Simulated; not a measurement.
# Band-structure calculation, with input and output: SrWO₄ (part 1 of 2)

- system: SrWO₄ (I4₁/a, 12 atoms in the cell)
- method: DFT PBEsol, spin-orbit coupling, plane waves, PAW

The structure derives from a Materials Project entry.

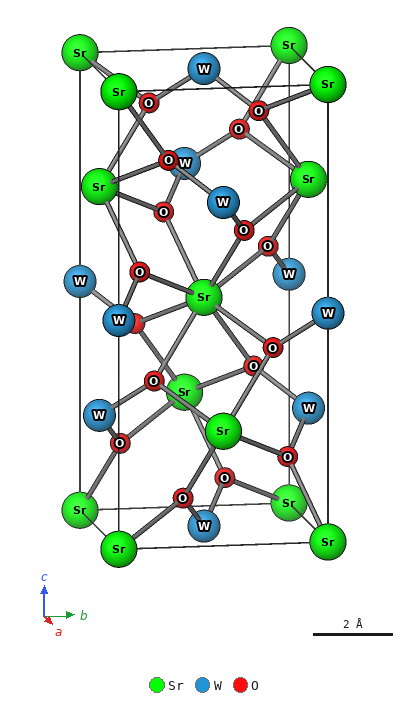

The input geometry (ball-and-stick view of the cell 2 times as large as that of the calculation, set on its symmetry axes, seen slightly off an axis).

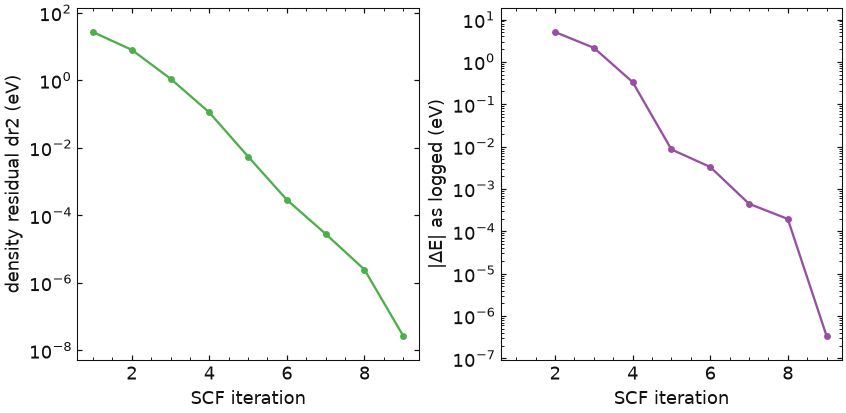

Convergence of the self-consistent field: density residual dr2 and size of the energy change against the SCF iteration. The residual falls at every step.

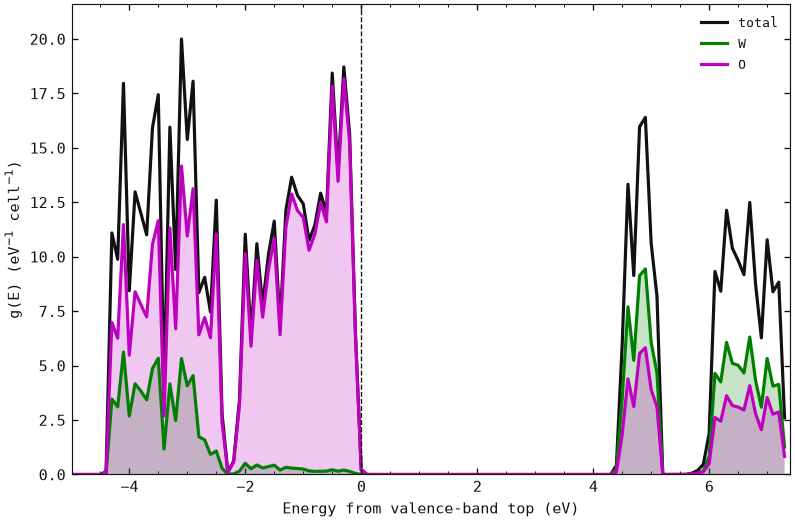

Density of states (projected on Löwdin-orthogonalised atomic shells), with energies from the valence-band top. There is a gap of 4.39 eV on the k-point mesh.

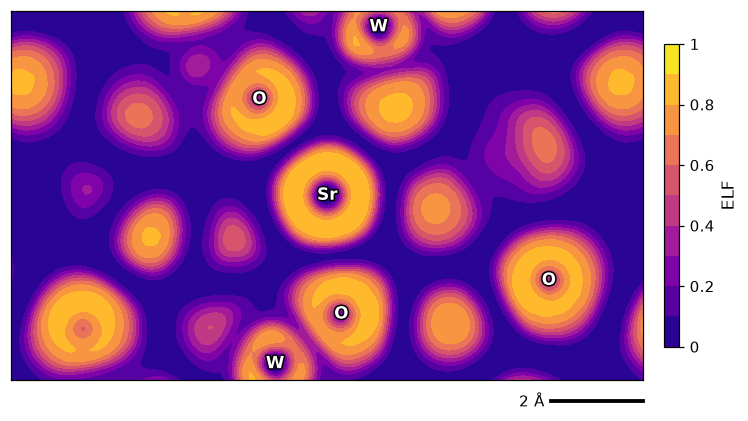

ELF on the (111) plane of the conventional cell. Atoms in the plane: Sr, W and O. W–O (1.79 Å): the ELF peaks at about 0.75 in the valence shell of O, 0.5 Å from its nucleus, and drops to about 0.30 between the two atoms. Sr–O (2.55 Å): the ELF peaks at about 0.85 in the valence shell of O, 0.7 Å from its nucleus, and drops to about 0.05 between the two atoms (ionic bonding with no shared pair). The strong features right at Sr and W lie inside the PAW spheres (semicore, d or f shells) and say nothing about bonding. The fields are those of the smooth PAW valence density.

The input that produced these results follows, with the program's output.

The input:
```yaml
crystal:
  lattice:
    - [-2.7026186088, 2.7026186088, 5.9183925384]
    - [2.7026186088, -2.7026186088, 5.9183925384]
    - [2.7026186088, 2.7026186088, -5.9183925384]
  atoms:
    - { symbol: Sr, position: [0.75, 0.25, 0.5] }
    - { symbol: Sr, position: [0.0, 0.0, 0.0] }
    - { symbol: W, position: [0.25, 0.75, 0.5] }
    - { symbol: W, position: [0.5, 0.5, 0.0] }
    - { symbol: O, position: [0.4399559616, 0.8191660353, 0.092119394] }
    - { symbol: O, position: [0.5691660353, 0.9770466413, 0.8792100738] }
    - { symbol: O, position: [0.0978365675, 0.6899559616, 0.1207899262] }
    - { symbol: O, position: [0.7270466413, 0.3478365675, 0.907880606] }
    - { symbol: O, position: [0.0229533587, 0.9021634325, 0.592119394] }
    - { symbol: O, position: [0.6521634325, 0.5600440384, 0.3792100738] }
    - { symbol: O, position: [0.1808339647, 0.2729533587, 0.6207899262] }
    - { symbol: O, position: [0.3100440384, 0.4308339647, 0.407880606] }
basis:
  ecutwfc: 420
kpoints:
  mp_grid: { grid: [6, 6, 6] }
  band_path:
    path:
      - [[0.0, 0.0, 0.0], [0.0, 0.0, 0.5], [0.25, 0.25, 0.25], [0.0, 0.5, 0.0], [0.0, 0.0, 0.0], [0.5, 0.5, -0.5], [0.30213171, 0.69786829, -0.30213171]]
      - [[-0.30213171, 0.30213171, 0.30213171], [0.0, 0.0, 0.0]]
      - [[0.0, 0.0, 0.5], [-0.10426343, 0.10426343, 0.5]]
      - [[0.5, 0.5, -0.10426343], [0.5, 0.5, -0.5]]
    npoints: 10
hamiltonian:
  xc: pbesol
scf:
  occupations: { method: gaussian, width: 0.02 }
output:
  forces: true
  stress: true
  eigenvalues: true
  populations: true
  dos: { projected: true, de: 0.02 }
  bader: false
  write_density: true
  write_potential: true
  elf: true
  volumetric_format: npy
magnetization:
  noncollinear: true
  spin_orbit: true
```

Command:
```bash
dft run input.yaml --threads 4 --pin off --max-ram 10240MiB --backend cpu --events-out ev --progress --plain --runs-dir out
```

Log:
```
Engine: dft, aarch64-unknown-linux-gnu
Pseudopotentials: kind: paw_fr
Pseudopotential: Sr, paw_fr, valence charge 10, recommended cutoff 420 eV (normal), Sr.paw#standard-fr
Pseudopotential: W, paw_fr, valence charge 14, recommended cutoff 420 eV (normal), W.paw#standard-fr
Pseudopotential: O, paw_fr, valence charge 6, recommended cutoff 420 eV (normal), O.paw#standard-fr
Functional definition: PBEsol
  exchange = pbesol_x
  correlation = pbesol_c
non-collinear run that drives no moment, with spin-orbit: no starting moment large enough to seed its density (crystal.atoms[].spin), no starting occupations that ask for one, no magnetisation constraint and no magnetic field, so the semilocal B_xc is pinned to zero
Crystal: 12 atoms, lattice volume = 172.915 Å³
Basis set: ecut = 420 eV, 3379 PW (Γ), exchange–correlation on 96×96×96 points (8 copies of the dense FFT grid, shifted against one another)
Bands: 120, of which v1, the nominal top of the filled ones, is band 96 counted from 1 (95 counted from 0)
Symmetry: 8 space group operations + 8 with time reversal
Magnetic group: BNS 88.82 (UNI 742), of the structure as read, at distance tolerance 5.6e-5 Å
k-points: 36 of 216
Projection manifold: j_resolved (fully-relativistic pseudo-atomic orbitals)
Non-local potential: Sr, projectors of the file, l = 0: 3, l = 1: 4, l = 2: 4
Non-local potential: W, projectors of the file, l = 0: 3, l = 1: 4, l = 2: 4, l = 3: 2
Non-local potential: O, projectors of the file, l = 0: 2, l = 1: 4, l = 2: 2
PAW form: soft (Blöchl's): semilocal exchange-correlation on the pseudo side does not see the compensation charge
PAW frozen core: Sr, regenerated for the run's functional, and the local potential with it (the file was generated under x = pbe(κ = 0.804, μ = 0.2195149727645171), c = pbe(β = 0.06672455060314922))
PAW frozen core: W, regenerated for the run's functional, and the local potential with it (the file was generated under x = pbe(κ = 0.804, μ = 0.2195149727645171), c = pbe(β = 0.06672455060314922))
PAW frozen core: O, regenerated for the run's functional, and the local potential with it (the file was generated under x = pbe(κ = 0.804, μ = 0.2195149727645171), c = pbe(β = 0.06672455060314922))
PAW one-centre angular grid: Sr, 110 points (default); XC on 64 Gauss nodes
PAW one-centre angular grid: W, 590 points (default); XC on 64 Gauss nodes
PAW one-centre angular grid: O, 110 points (default); XC on 64 Gauss nodes
Initial density: superposition of atomic densities (chi_scale 0.1, normalization cell, long waves kept (reshape's long-wave potential 0.03 eV rms))
Initial wavefunctions: pseudopotential atomic-orbital guess
Functional: x = pbesol(κ = 0.804, μ = 0.12345679012345678), c = pbesol(β = 0.046)
SCF iter   1: F=—  HF=-32053.389300 eV  |F-HF|=—  |Δ(HF+E_count)|=         —  Δρ=8.83e-2  dr2=2.72e1  dr2_m=0.00e0 (ungated)  ethr=3.10e-3  |M|=0.00e0 ∫|m|=0.00e0 μB  |m|>n=0.0e0 m-floor=0.0e0 τ_xc=0.0e0  β_m=0.30  ⟨swp⟩=9.6  Hψ=13059  notcnv=0  defer=80
preconditioner: auto → Resta (q_TF=auto, 2.473 Å⁻¹)  ε∞=4.1  [insulator: Δε(μ)=5.431 eV  Ē_g=14.034 eV  σ=0.020 eV  W_gap=1.00  n_scr=36 (ndim 8)  ℏωp=24.6 eV  f_vac=0.000  D(μ)=0.00/eV (n_scr^D=0)  ε∞_Penn≈4.1]
spin=Noncollinear: Resta preconditioning applied to the charge; magnetization (m_x, m_y, m_z) channels mix plain (no charge-response kernel on spin).
SCF iter   2: F=—  HF=-32048.338991 eV  |F-HF|=—  |Δ(HF+E_count)|=    5.05e0  Δρ=4.92e-2  dr2=8.11e0  dr2_m=0.00e0 (ungated)  ethr=3.10e-3  |M|=0.00e0 ∫|m|=0.00e0 μB  |m|>n=0.0e0 m-floor=0.0e0 τ_xc=0.0e0  β_m=0.43  ⟨swp⟩=3.1  Hψ=3962  notcnv=0  defer=600
SCF iter   3: F=—  HF=-32046.186122 eV  |F-HF|=—  |Δ(HF+E_count)|=    2.15e0  Δρ=2.05e-2  dr2=1.13e0  dr2_m=0.00e0 (ungated)  ethr=3.10e-3  |M|=0.00e0 ∫|m|=0.00e0 μB  |m|>n=0.0e0 m-floor=0.0e0 τ_xc=0.0e0  β_m=0.56  ⟨swp⟩=3.6  Hψ=3883  notcnv=0  defer=598
SCF iter   4: F=—  HF=-32045.852925 eV  |F-HF|=—  |Δ(HF+E_count)|=   3.33e-1  Δρ=7.19e-3  dr2=1.13e-1  dr2_m=0.00e0 (ungated)  ethr=1.18e-3  |M|=0.00e0 ∫|m|=0.00e0 μB  |m|>n=0.0e0 m-floor=0.0e0 τ_xc=0.0e0  β_m=0.74  ⟨swp⟩=2.6  Hψ=3685  notcnv=0  defer=584
SCF iter   5: F=—  HF=-32045.844369 eV  |F-HF|=—  |Δ(HF+E_count)|=   8.56e-3  Δρ=1.82e-3  dr2=5.57e-3  dr2_m=0.00e0 (ungated)  ethr=1.17e-4  |M|=0.00e0 ∫|m|=0.00e0 μB  |m|>n=0.0e0 m-floor=0.0e0 τ_xc=0.0e0  β_m=0.87  ⟨swp⟩=2.4  Hψ=3218  notcnv=0  defer=576
SCF iter   6: F=—  HF=-32045.847680 eV  |F-HF|=—  |Δ(HF+E_count)|=   3.31e-3  Δρ=3.75e-4  dr2=2.91e-4  dr2_m=0.00e0 (ungated)  ethr=5.80e-6  |M|=0.00e0 ∫|m|=0.00e0 μB  |m|>n=0.0e0 m-floor=0.0e0 τ_xc=0.0e0  β_m=0.94  ⟨swp⟩=2.0  Hψ=3401  notcnv=0  defer=576
SCF iter   7: F=—  HF=-32045.848127 eV  |F-HF|=—  |Δ(HF+E_count)|=   4.47e-4  Δρ=1.02e-4  dr2=2.84e-5  dr2_m=0.00e0 (ungated)  ethr=3.03e-7  |M|=0.00e0 ∫|m|=0.00e0 μB  |m|>n=0.0e0 m-floor=0.0e0 τ_xc=0.0e0  β_m=0.97  ⟨swp⟩=2.0  Hψ=3200  notcnv=0  defer=576
SCF iter   8: F=—  HF=-32045.847931 eV  |F-HF|=—  |Δ(HF+E_count)|=   1.96e-4  Δρ=3.19e-5  dr2=2.49e-6  dr2_m=0.00e0 (ungated)  ethr=2.96e-8  |M|=0.00e0 ∫|m|=0.00e0 μB  |m|>n=0.0e0 m-floor=0.0e0 τ_xc=0.0e0  β_m=0.98  ⟨swp⟩=2.0  Hψ=2887  notcnv=0  defer=576
SCF iter   9: F=-32045.847932 eV  HF=-32045.847932 eV  |F-HF|=2.33e-8  |Δ(HF+E_count)|=   3.40e-7  Δρ=3.92e-6  dr2=2.70e-8  dr2_m=0.00e0 (ungated)  ethr=1.04e-10  |M|=0.00e0 ∫|m|=0.00e0 μB  |m|>n=0.0e0 m-floor=0.0e0 τ_xc=0.0e0  ⟨swp⟩=19.7  Hψ=20705  notcnv=0
SCF 1 converged in 9 iterations: F = -32045.847932 eV  dr2 = 2.70e-8
  greatest PAW one-centre occupation: 1.000 electrons in one spin orbital (limit 2), on the W atom at site 3 (counted from 0), in its partial waves of l = 0
NSCF: frozen V_eff on 94 k-points
SCF converged after 9 iterations
Magnetization: |M| = 0.0000 μB,  M = (+0.0000, +0.0000, +0.0000) μB
Absolute magnetization: 0.0000 μB (∫|m|)
  site 0: m = (+0.0000, +0.0000, +0.0000) μB, |m| = 0.0000 μB  (R = 1.05 Å)
  site 1: m = (+0.0000, +0.0000, +0.0000) μB, |m| = 0.0000 μB  (R = 1.05 Å)
  site 2: m = (+0.0000, +0.0000, +0.0000) μB, |m| = 0.0000 μB  (R = 0.74 Å)
  site 3: m = (+0.0000, +0.0000, +0.0000) μB, |m| = 0.0000 μB  (R = 0.74 Å)
  site 4: m = (+0.0000, +0.0000, +0.0000) μB, |m| = 0.0000 μB  (R = 0.74 Å)
  site 5: m = (+0.0000, +0.0000, +0.0000) μB, |m| = 0.0000 μB  (R = 0.74 Å)
  site 6: m = (+0.0000, +0.0000, +0.0000) μB, |m| = 0.0000 μB  (R = 0.74 Å)
  site 7: m = (+0.0000, +0.0000, +0.0000) μB, |m| = 0.0000 μB  (R = 0.74 Å)
  site 8: m = (+0.0000, +0.0000, +0.0000) μB, |m| = 0.0000 μB  (R = 0.74 Å)
  site 9: m = (+0.0000, +0.0000, +0.0000) μB, |m| = 0.0000 μB  (R = 0.74 Å)
  site 10: m = (+0.0000, +0.0000, +0.0000) μB, |m| = 0.0000 μB  (R = 0.74 Å)
  site 11: m = (+0.0000, +0.0000, +0.0000) μB, |m| = 0.0000 μB  (R = 0.74 Å)
Free energy (F): -32045.847932 eV
Harris-Foulkes:  -32045.847932 eV  (|F-HF|=2.33e-8)
Internal energy: -32045.847932 eV  (E = F + TS)
E sigma→0 (E₀):  -32045.847932 eV
Fermi energy:    8.924088 eV
```

Timing: the PBEsol single point with spin-orbit coupling behind this (12 atoms in its input) took 6.2 min of wall time on 4 threads of Arm Neoverse N1, with a peak memory of 3 GiB. The host was shared, and the program was a development build.
